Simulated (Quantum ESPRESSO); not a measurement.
# Neighbours in MgTl, shell by shell

MgTl (space group Pm3̄m, No. 221), a = 3.682 Å. This is the relaxed structure, by PBE in Quantum ESPRESSO.

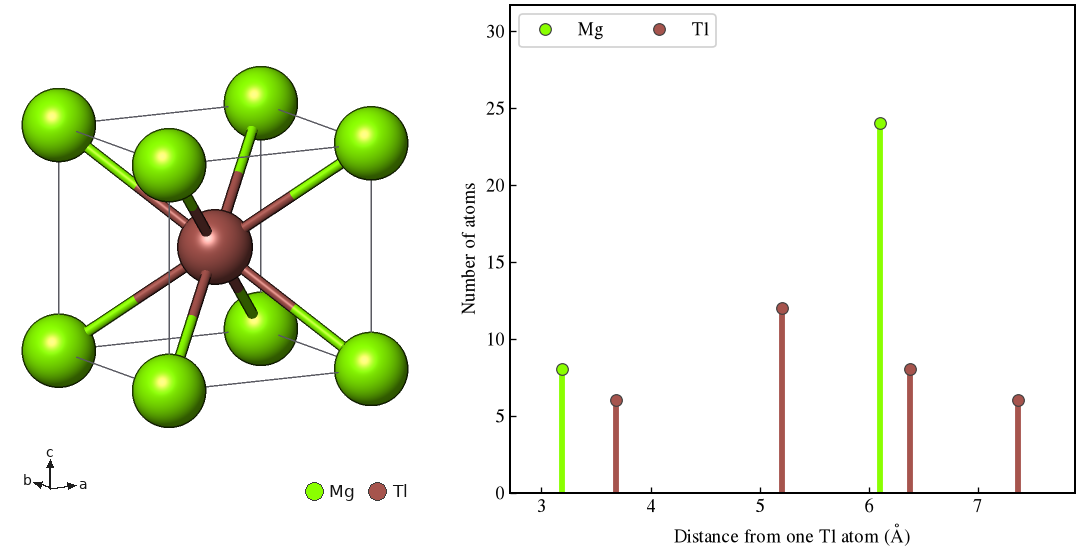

Counting outward from one Tl, the atoms come in shells: 8 Mg at 3.19 Å, 6 Tl at 3.68 Å, 12 Tl at 5.21 Å and 24 Mg at 6.11 Å. A pair distribution function has its peaks at these distances, each broadened by the atoms' motion. The nearest other Tl atoms lie 3.68 Å away, 1.15 times as far as the first shell.

| distance (Å) | element | atoms |
| --- | --- | --- |
| 3.189 | Mg | 8 |
| 3.682 | Tl | 6 |
| 5.207 | Tl | 12 |
| 6.106 | Mg | 24 |
| 6.378 | Tl | 8 |
| 7.364 | Tl | 6 |

Run time: 52 s on 4 MPI ranks of Intel Xeon at 2.30GHz, shared host (Quantum ESPRESSO's pw.x, cell relaxation, PBE, MgTl, 2 atoms, k-mesh 8×8×8, cutoff 1142.9 eV).

[This study's Quantum ESPRESSO runs used version 7.5.]
